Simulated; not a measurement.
# Magnetic order in a calculation of NiH₂O₂

NiH₂O₂ (space group C2/m, No. 12). Collinear spins, LDA+U. Red arrows stand for moments up, blue ones for moments down; the arrows' direction in space is only a way to draw them. Other atoms are drawn small. Thin lines mark a cell that repeats in the calculation.

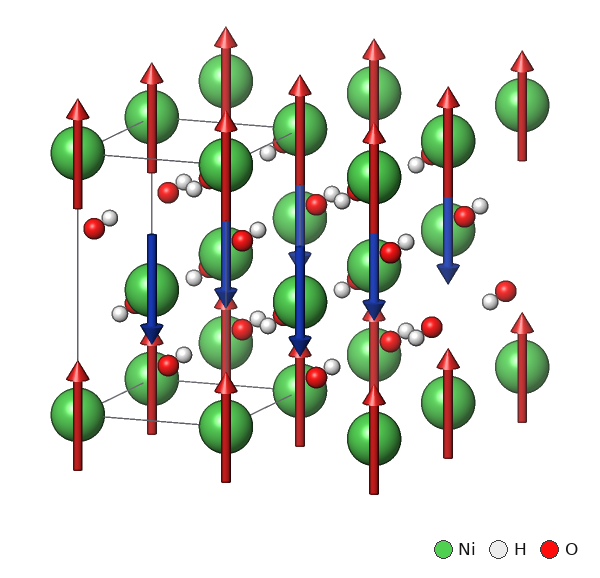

The Ni atoms carry 1.73 μB each, as the program attributes them to the atoms. Counted once each, as many moments point up as down, so the order is antiferromagnetic; the picture shows some atoms more than once. Seen from any one Ni atom, of the 6 Ni at 3.15 Å, 2 are parallel and 4 antiparallel; both Ni at 4.62 Å are parallel; of the 6 Ni at 5.44 Å, 2 are parallel and 4 antiparallel. Whether this order is the lowest in energy takes runs of other orders to tell.

The run (SCF, LDA+U, spin-polarised, NiH2O2, 10 atoms, k-mesh 5×10×6, cutoff 420 eV) took 15 s on 4 threads of Arm Neoverse V1, shared host.
